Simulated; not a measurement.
# Which transitions make the dielectric constant of SiC?

Moissanite (SiC) in the hexagonal space group P6₃mc, a = 3.076 Å and c = 5.048 Å. The program computed the response with PBE, from independent transitions between the bands, on a mesh of 12 × 12 × 5 k-points, with Gaussian lines of 0.25 eV full width. The field points along the optic axis.

By the Kramers–Kronig relation, ε₂ at all energies fixes ε₁ at zero, which with the ions held still is ε∞.

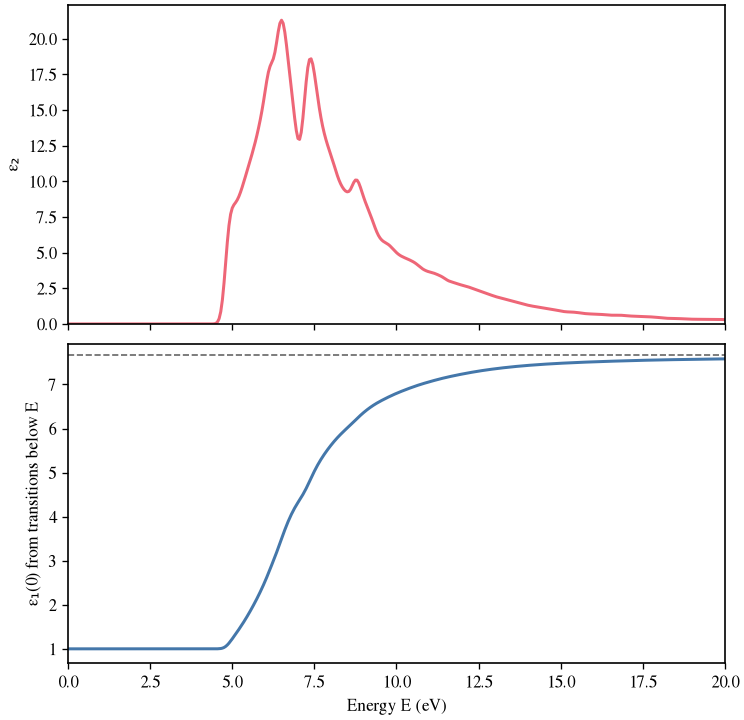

The lower curve adds up the transitions by ε₁(0) = 1 + (2/π) ∫ ε₂(E)/E dE, from zero to the energy on the axis. The dashed line marks where the run's own curve of ε₁ starts, 7.67. Half of what exceeds 1 is reached at 7.0 eV; transitions above 10 eV add 0.87. The integral ends at 7.58, so a small part comes from transitions beyond the plot. Weighted with E instead of 1/E, the same integral counts electrons: up to 20 eV it comes to 6.1 electrons for each SiC.

Local fields, left out here, as a rule lower ε∞. The attraction between electron and hole is left out; it would move strength to lower energies. PBE as a rule gives too small a gap, and with it too large a dielectric constant. SiC occurs in many stackings of the same layers; this is one of them.

Measured cost: 14 s on 4 threads of Arm Neoverse V2, shared host (SCF and optical response, PBE, SiC, 4 atoms, k-mesh 8×8×5, cutoff 420 eV, dense mesh 12×12×5).
